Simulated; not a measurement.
# SrPb2N2 sheet: optical absorption, part 2 of 2

Aim: how much light one layer of SrPb2N2 absorbs, and at which energies.

DFT, PBE, plane-wave PAW, default files, scalar-relativistic, independent-particle optical response without local fields.

So far: Set-up; Relaxation.

**3. Ground state and bands**

First the ground state: is it a metal or has it a gap?

This step: DFT, PBE, plane-wave PAW, default files, scalar-relativistic, ground state.

The cell differs from the one that the last finished run ended in (c 35.415 → 20.830 Å).

input.yaml reads:

```yaml
crystal:
  lattice:
    - [3.6018423509, 2.9e-09, 0.0]
    - [-1.800921178, 3.1192869749, 0.0]
    - [0.0, 0.0, 20.83]
  atoms:
    - { symbol: Pb, position: [0.0, 0.0, 0.3600634226] }
    - { symbol: Pb, position: [0.3333333333, 0.6666666667, 0.6399365774] }
    - { symbol: Sr, position: [0.6666666667, 0.3333333333, 0.5] }
    - { symbol: "N", position: [0.0, 0.0, 0.5781350055] }
    - { symbol: "N", position: [0.3333333333, 0.6666666667, 0.4218649945] }
kpoints:
  mp_grid: { grid: [9, 9, 1] }
  band_path:
    path:
      - [0.0, 0.0, 0.0]
      - [0.5, 0.0, 0.0]
      - [0.33333333, 0.33333333, 0.0]
      - [0.0, 0.0, 0.0]
    npoints: 20
scf:
  occupations: { method: fermi_dirac, width: 0.05 }
  n_extra_bands: 9
hamiltonian:
  xc: pbe
  pseudopotentials: { kind: paw }
output:
  forces: true
  stress: true
  populations: true
  write_bands: true
```

Command:

```bash
dft run input.yaml --threads 4 --pin off --max-ram 8192MiB --backend cpu --events-out ev --progress --plain --runs-dir out
```

Numbers of over 12 decimals in the logs are rounded to 6 here.

Output:

```text
[...]
Crystal: 5 atoms, lattice volume = 234.029 Å³
Basis set: ecut = 420 eV, 4521 PW (Γ), exchange–correlation on 50×50×288 points (8 copies of the dense FFT grid, shifted against one another)
Bands: 33, of which v1, the nominal top of the filled ones, is band 24 counted from 1 (23 counted from 0)
Symmetry: 12 space group operations
[...]
k-points: 12 of 81
[...]
SCF iter   1: F=—  HF=-28125.508816 eV  |F-HF|=—  |Δ(HF+E_count)|=         —  Δρ=2.26e-3  dr2=7.67e-2  ethr=1.77e-3  ⟨swp⟩=11.1  Hψ=2607  notcnv=0  defer=7
[...]
SCF iter   7: F=-28125.500950 eV  HF=-28125.500950 eV  |F-HF|=5.20e-8  |Δ(HF+E_count)|=   7.93e-7  Δρ=3.29e-6  dr2=9.29e-8  ethr=2.08e-10  ⟨swp⟩=14.9  Hψ=2730  notcnv=0
SCF 1 converged in 7 iterations: F = -28125.500950 eV  dr2 = 9.29e-8
[...]
NSCF: frozen V_eff on 61 k-points
SCF converged after 7 iterations
Free energy (F): -28125.500950 eV
[...]
Internal energy: -28125.500950 eV  (E = F + TS)
E sigma→0 (E₀):  -28125.500950 eV
Entropy (-TS):   -0.000000 eV (-0.000 meV/atom)
Fermi energy:    2.355114 eV
[...]
--- Forces (eV/Å), atoms counted from 1 ---
  atom   1  Pb    -0.00000000    -0.00000000     0.00092825
  atom   2  Pb     0.00000000     0.00000000    -0.00092825
  atom   3  Sr     0.00000000    -0.00000000     0.00000000
  atom   4  N     -0.00000000    -0.00000000     0.00459499
  atom   5  N      0.00000000     0.00000000    -0.00459499
  max |Σ_I F_I| component: 5.44e-17 eV/Å
--- Stress (GPa, compression-positive) ---
        0.007000      -0.000000       0.000000
       -0.000000       0.007000       0.000000
       -0.000000       0.000000       0.006498
  P = ⅓ Tr σ = 0.0068 GPa (0.068 kbar)
--- Band table (eV; the first three rows and the last of 12) ---
  k-point 0: bands = [... 20 lower, 0.7525, 1.2759, 1.2759, 1.6157, 2.9864, 3.5544, 5.7636, 6.1254, ... 5 higher]
  k-point 1: bands = [... 20 lower, 0.6986, 0.9016, 1.1493, 1.6249, 3.5947, 3.8116, 5.9698, 6.2367, ... 5 higher]
  k-point 2: bands = [... 20 lower, 0.5172, 0.8848, 0.9582, 1.3814, 4.2161, 4.5979, 5.5306, 5.8463, ... 5 higher]
  k-point 11: bands = [... 20 lower, -0.1867, -0.1867, 0.7896, 0.7896, 4.2337, 4.4736, 5.2609, 5.2609, ... 5 higher]
--- Löwdin populations: 5 sites ---
  site symbol       q [e]
     0     Pb     13.5434
     1     Pb     13.5434
     2     Sr      8.3431
     3      N      6.0861
     4      N      6.0861
  spilling = 0.008289 (of n_electrons = 48.000000)
```

Run time: 4.9 s. Hardware: 4 threads of Arm Neoverse V2, shared host; peak memory 0.62 GiB; 17 s of CPU time.

In the SCF lines HF is the Harris–Foulkes energy and dr2 the Hartree energy of the density residual, in eV; the loop may stop once dr2 is under the threshold and the program's other checks hold. Hψ counts applications of the Hamiltonian.

This step gave:

| Quantity | Value |
| --- | --- |
| free energy | -28125.5010 eV |
| Fermi energy | 2.355 eV |
| gap by band count | 1.362 eV |
| electrons | 48 |
| symmetry operations | 12 |
| gap on the path | 1.342 eV |
| least direct gap on the path | 1.371 eV |

There is a gap, 1.34 eV on the path, so no carriers' term is needed.

The electronic bands at the labelled points (eV, zero at the Fermi level; v1 is the highest filled band, c1 the lowest empty one):

```
point     v4     v3     v2     v1    c1    c2    c3    c4
    Γ  -1.60  -1.08  -1.08  -0.74  0.63  1.20  3.41  3.77
    M  -2.31  -2.01  -1.85  -1.12  1.09  1.31  2.67  4.09
    K  -2.54  -2.54  -1.56  -1.56  1.88  2.12  2.91  2.91
    Γ  -1.60  -1.08  -1.08  -0.74  0.63  1.20  3.41  3.77
```

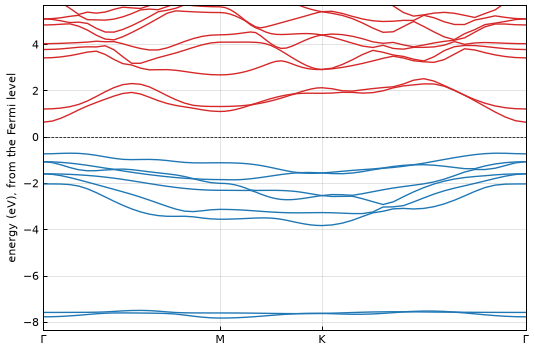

Electronic bands along the path; lines of filled and empty bands in two colours.

**4. Spectrum**

With the density converged, the vertical transitions are summed over the zone.

This step: DFT, PBE, plane-wave PAW, default files, scalar-relativistic, independent-particle optical response without local fields.

input.yaml, the sections that differ from step 3:

```yaml
kpoints:
  mp_grid: { grid: [9, 9, 1] }
scf:
  occupations: { method: fixed }
output:
  optics:
    e_range: [0, 15]
    de: 0.05
    sigma: 0.15
    nscf_kmesh: { grid: [12, 12, 1] }
    bands: { spectra_wanted_up_to: 15 }
# crystal, hamiltonian: as in step 3
```

Output:

```text
[...]
Crystal: 5 atoms, lattice volume = 234.029 Å³
Basis set: ecut = 420 eV, 4521 PW (Γ)
Bands: 29, of which v1, the nominal top of the filled ones, is band 24 counted from 1 (23 counted from 0)
Symmetry: 12 space group operations
[...]
k-points: 12 of 81
[...]
SCF iter   1: F=—  HF=-28125.511216 eV  |F-HF|=—  |Δ(HF+E_count)|=         —  Δρ=2.32e-3  dr2=8.58e-2  ethr=1.77e-3  ⟨swp⟩=5.4  Hψ=1634  notcnv=0  defer=36
[...]
SCF iter  10: F=-28125.500961 eV  HF=-28125.500961 eV  |F-HF|=1.09e-11  |Δ(HF+E_count)|=  3.64e-12  Δρ=4.08e-8  dr2=3.08e-12  ethr=1.00e-12  ⟨swp⟩=14.2  Hψ=2004  notcnv=0
SCF 1 converged in 10 iterations: F = -28125.500961 eV  dr2 = 3.08e-12
[...]
output.optics: what the bands over the 85 summed would add to eps1, eps2 and the energy-loss function is held between a lower and an upper bound (8 Lanczos steps). eps1, eps2 and their loss function (loss_summed_bands) are given on every row as the summed bands alone make them. Along an axis, on a row where the two bounds hold the loss function to about 1 % of the greater of itself and 0.5 % of |1/eps|, its cell (loss_completed) is given, with the completed eps1 and eps2 that it is formed of (a cell that is left empty reads nan in the table and null in the record). The two bounds hold it so along every axis on all 301 rows up to 15.000 eV. [rest of the remark cut]
SCF converged after 10 iterations
Free energy (F): -28125.500961 eV
[...]
Internal energy: -28125.500961 eV  (E = F + TS)
E sigma→0 (E₀):  -28125.500961 eV
Fermi energy:    1.624961 eV
[...]
--- Band table (eV; the first three rows and the last of 12) ---
  k-point 0: bands = [... 20 lower, 0.7526, 1.2760, 1.2760, 1.6158, 2.9865, 3.5544, 5.7657, 6.1267, ... 1 higher]
  k-point 1: bands = [... 20 lower, 0.6987, 0.9016, 1.1494, 1.6250, 3.5947, 3.8116, 5.9718, 6.2378, ... 1 higher]
  k-point 2: bands = [... 20 lower, 0.5173, 0.8849, 0.9583, 1.3815, 4.2161, 4.5979, 5.5307, 5.8464, ... 1 higher]
  k-point 11: bands = [... 20 lower, -0.1866, -0.1866, 0.7897, 0.7897, 4.2337, 4.4736, 5.2609, 5.2609, ... 1 higher]
```

It took 32 s on 4 threads; peak memory 1.1 GiB.

Read-outs, printed or worked out from the files:

- static polarisability along x: 7.373 Å
- onset (0.5 % absorbance, or the direct gap if higher): 1.618 eV
- strongest absorbance peak: 3.313 eV
- peak absorbance: 25.68 %
- least direct gap on the mesh: 1.371 eV
- bands summed: 85
- spectra valid up to: 21.31 eV
- program's estimate of the k-sum error in Im epsilon: 0.12 %
- electrons in the f-sum: 32.51

The absorbance of the free sheet, E ∥ x or y has structure finer than the step of the table below, so its rows give means over 1 eV, whole bins alone (the curve runs from 0 to 15 eV). Peaks (eV: height): 3.3: 25.7, 4.6: 23.1, 6.3: 19.0, 9.5: 11.2.

The absorbance of the free sheet, E ∥ x or y by photon energy; means over each step:

| photon energy (eV) | absorbance of the free sheet, E ∥ x or y (%) |
| --- | --- |
| 1 | 0.00265 |
| 2 | 3.32 |
| 3 | 17.6 |
| 4 | 20.3 |
| 5 | 18.1 |
| 6 | 15.7 |
| 7 | 11.6 |
| 8 | 6.64 |
| 9 | 7.74 |
| 10 | 7.05 |
| 11 | 6.38 |
| 12 | 5.23 |
| 13 | 5.81 |
| 14 | 4.45 |

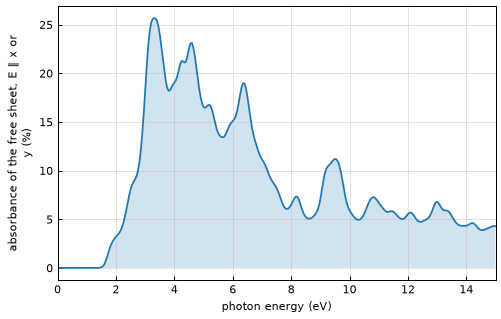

Absorbance of the free sheet, E ∥ x or y, plotted against photon energy.

Im polarisability per area, E ∥ x or y against photon energy; read off at these points:

| photon energy (eV) | Im polarisability per area, E ∥ x or y (Å) |
| --- | --- |
| 1.0 | 0 |
| 2.0 | 2.62 |
| 3.0 | 12.0 |
| 3.2 | 17.1 |
| 4.0 | 9.36 |
| 5.0 | 6.29 |
| 6.0 | 4.69 |
| 6.4 | 5.84 |
| 7.0 | 2.84 |
| 8.0 | 1.37 |
| 9.0 | 1.34 |
| 10.0 | 0.988 |
| 11.0 | 1.02 |
| 12.0 | 0.767 |
| 13.0 | 0.882 |
| 14.0 | 0.509 |
| 15.0 | 0.469 |

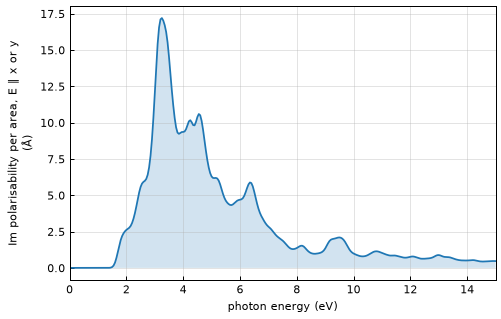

Im polarisability per area, E ∥ x or y, plotted against photon energy.

Re polarisability per area, E ∥ x or y against photon energy:

```
photon energy (eV)  Re polarisability per area, E ∥ x or y (Å)
                 0                                        7.37
                 1                                        8.08
                 2                                        10.8
                 3                                        14.4
                 4                                        1.28
                 5                                       -2.85
                 6                                       -1.40
                 7                                       -3.17
                 8                                       -1.68
                 9                                      -0.430
                10                                       -1.51
                11                                       -1.00
                12                                      -0.674
                13                                      -0.560
                14                                      -0.498
                15                                      -0.352
```

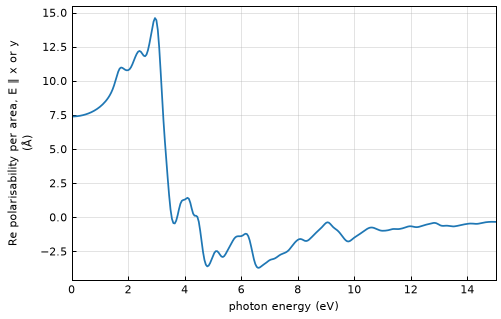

Re polarisability per area, E ∥ x or y against photon energy.

**5. Static response with local fields**

Perturbation theory gives the static response with local fields and the functional's kernel, and it needs no empty bands.

This step: DFT, PBE, plane-wave PAW, default files, scalar-relativistic, static field response by perturbation theory with local fields.

input.yaml, the sections that differ from step 4:

```yaml
crystal:
  lattice:
    - [3.6018423509, 2.9e-09, 0.0]
    - [-1.800921178, 3.1192869749, 0.0]
    - [0.0, 0.0, 20.83]
  atoms:
    - { symbol: Pb, position: [0.0, 0.0, 0.3600634226] }
    - { symbol: Pb, position: [0.3333333333, 0.6666666667, 0.6399365774] }
    - { symbol: Sr, position: [0.6666666667, 0.3333333333, 0.5] }
    - { symbol: "N", position: [0.0, 0.0, 0.5781350055] }
    - { symbol: "N", position: [0.3333333333, 0.6666666667, 0.4218649945] }
  periodic: [true, true, false]
dielectric: {}
# kpoints, scf, hamiltonian: as in step 4
# output: removed
```

Output:

```text
[...]
Warning: crystal.symmetry: narrowed to the stabiliser of the run's FFT grids — unitary ops 12 → 6. A dielectric: run reduces its k-points by its symmetry operations and, unless it solves one direction alone, fills in the field directions that it does not solve by them, which is exact only for operations that map its FFT grids onto themselves: under any other, a row that it fills in would bear another direction's share of the grids' error, or an atom's Born charges a like atom's. Excluded: 6 operations. The run can therefore solve more perturbations, solve them on more k-points, or both, and cost more. [rest of the remark cut]
[...]
Crystal: 5 atoms, lattice volume = 398.394 Å³
Basis set: ecut = 420 eV, 7679 PW (Γ), exchange–correlation on 50×50×480 points (8 copies of the dense FFT grid, shifted against one another)
Bands: 29, of which v1, the nominal top of the filled ones, is band 24 counted from 1 (23 counted from 0)
Symmetry: 12 space group operations
k-points: 25 of 81 (irreducible under 2 space group operations, time reversal used)
[...]
SCF iter   1: F=—  HF=-28125.510192 eV  |F-HF|=—  |Δ(HF+E_count)|=         —  Δρ=1.81e-3  dr2=8.71e-2  ethr=1.77e-3  ⟨swp⟩=7.9  Hψ=4287  notcnv=0  defer=76
[...]
SCF iter  10: F=-28125.500873 eV  HF=-28125.500873 eV  |F-HF|=1.38e-10  |Δ(HF+E_count)|=  7.28e-12  Δρ=3.68e-8  dr2=5.90e-12  ethr=1.00e-12  ⟨swp⟩=23.0  Hψ=5872  notcnv=0
SCF 1 converged in 10 iterations: F = -28125.500873 eV  dr2 = 5.90e-12
[...]
DFPT response loops at Γ: preconditioner auto → none (the input reference at scf.mixing.eps_inf says where Resta's filter doesn't serve); β = 0.50; Broyden in place of MSR1
── the response to a field inside a basis, on 12×12×1 k-points: an SCF that follows is theirs, and a resumed run solves both again ──
Bands: 25, of which v1, the nominal top of the filled ones, is band 24 counted from 1 (23 counted from 0)
k-points: 42
[...]
Eigensolver: Dense (42 Hₖ)
SCF iter   1: F=—  HF=-28125.479339 eV  |F-HF|=—  |Δ(HF+E_count)|=         —  Δρ=9.24e-5  dr2=9.90e-6  ethr=1.00e-1
[...]
SCF iter   5: F=-28125.479347 eV  HF=-28125.479347 eV  |F-HF|=3.12e-9  |Δ(HF+E_count)|=   3.17e-8  Δρ=2.28e-6  dr2=1.15e-8  ethr=9.70e-10
SCF 1 converged in 5 iterations: F = -28125.479347 eV  dr2 = 1.15e-8
[...]
SCF converged after 10 iterations
Free energy (F): -28125.500873 eV
[...]
Internal energy: -28125.500873 eV  (E = F + TS)
E sigma→0 (E₀):  -28125.500873 eV
Fermi energy:    -4.493568 eV
[...]
--- Band table (eV; the first three rows and the last of 25) ---
  k-point 0: bands = [... 20 lower, -5.3659, -4.8425, -4.8425, -4.5028, -3.1319, -2.5644, -0.2560 (-0.2726°), -0.1705, ... 1 higher]
  k-point 1: bands = [... 20 lower, -5.4198, -5.2169, -4.9692, -4.4936, -2.5235, -2.3072, -0.0667 (-0.0817°), -0.0034, ... 1 higher]
  k-point 2: bands = [... 20 lower, -5.6012, -5.2337, -5.1603, -4.7371, -1.9025, -1.5201, -0.5900 (-0.5900°), -0.2708, ... 1 higher]
  k-point 24: bands = [... 20 lower, -6.6523, -6.0038, -5.1030, -5.0683, -1.6978, -1.6146, -0.3067, -0.1880, ... 1 higher]
  ° read free of the cell's end (the report's vacuum.weakly_bound_levels)
--- Dielectric response (ions clamped): 3 representative field directions + reference, inside a basis on a mesh of 144 k-points (Σ response iterations 21) ---
  ε∞ (high-frequency dielectric tensor):
        3.444602    -0.000000     0.000000
       -0.000000     3.444602    -0.000000
        0.000000    -0.000000     1.238051
  α∞ (the layer's polarisability for a field applied outside it; Å, Gaussian; ε∞ is over the cell's 35.460 Å):
        6.898125    -0.000000     0.000000
       -0.000000     6.898125    -0.000000
        0.000000    -0.000000     0.671728
  Born effective charges Z* (e; rows j = field, columns β = displacement):
    site 0:
         2.62262   -0.00000    0.00000
        -0.00000    2.62262   -0.00000
         0.00000   -0.00000    0.12652
    site 1:
         2.62262   -0.00000    0.00000
        -0.00000    2.62262   -0.00000
         0.00000   -0.00000    0.12652
    site 2:
         2.15213   -0.00000    0.00000
        -0.00000    2.15213   -0.00000
         0.00000   -0.00000    0.41013
    site 3:
        -3.69869    0.00000   -0.00000
         0.00000   -3.69869    0.00000
        -0.00000    0.00000   -0.33159
    site 4:
        -3.69869    0.00000   -0.00000
         0.00000   -3.69869    0.00000
        -0.00000    0.00000   -0.33159
  Z* charge neutrality: 8.464e-3 e pre-enforcement
  solved inside a basis spanned on kpoints, on 12×12×1 k-points transformed towards the longest dipole: ε∞ is read to err by 1.5e-2, Z* by 2.2e-2 e (field_mesh: kpoints solves on kpoints); Z* is corrected for what the basis lacks
```

Elapsed: 99 s, on 4 threads; peak memory 1.9 GiB.

Read-outs, printed or worked out from the files:

```
static polarisability along x : 6.898 Å
```

Polarisability per area with local fields (Å):

```
6.90 0.00 0.00
0.00 6.90 0.00
0.00 0.00 0.67
```

Diagonal elements. Born, by row:

| atom | Z*xx (e) | Z*yy (e) | Z*zz (e) |
| --- | --- | --- | --- |
| Pb1 | 2.623 | 2.623 | 0.127 |
| Pb2 | 2.623 | 2.623 | 0.127 |
| Sr3 | 2.152 | 2.152 | 0.41 |
| N4 | -3.699 | -3.699 | -0.332 |
| N5 | -3.699 | -3.699 | -0.332 |

The principal values of the polarisability per area with local fields are 0.67, 6.90 and 6.90 Å.

**6. What came out**

```json
{
 "gap on the path": "1.34 eV",
 "least direct gap on the path": "1.37 eV",
 "static polarisability along x": "7.37 Å",
 "onset (0.5 % absorbance, or the direct gap if higher)": "1.62 eV",
 "strongest absorbance peak": "3.31 eV",
 "peak absorbance": "25.7 %",
 "static polarisability along x (static response with local fields)": "6.90 Å"
}
```

In words: At this level (PBE, independent particles) the SrPb2N2 sheet has a static in-plane polarisability of 7.37 Å (6.90 Å with local fields) and absorbs 4.6 % of green light at normal incidence. The gap on the path, 1.34 eV, is indirect by a hair: the least direct gap lies 29 meV higher. In the base run the highest peak of the absorbance is 25.7 % of normally incident light, at 3.31 eV (E ∥ x, up to 15 eV). With local fields and the functional's kernel the static response is 6.90 against 7.37 for independent particles (-6 %). In the base spectrum excitons and phonon-assisted transitions are missing, and so are local fields; PBE gaps are as a rule too small, which pulls the onset down and the polarisability up, while the missing spin-orbit coupling works the other way with such heavy atoms. In the base run ε includes the program's bounded estimate of what the bands above those summed add. Spin-orbit coupling is left out although heavy atoms are present. In the base run the cell is 20.8 Å high, and the in-plane polarisability is (ε − 1) times that height over 4π; a run in another cell uses its own height.

[Logs are printed without paths, hosts, clocks, repeated set-up lines and the standing remarks that a program may print on its own settings, such as how far it seeks lower states.]

[Hosts, paths, dates, database ids (printed as entryN), source tags and the programs' standing remarks are cut or masked in the printed files.]
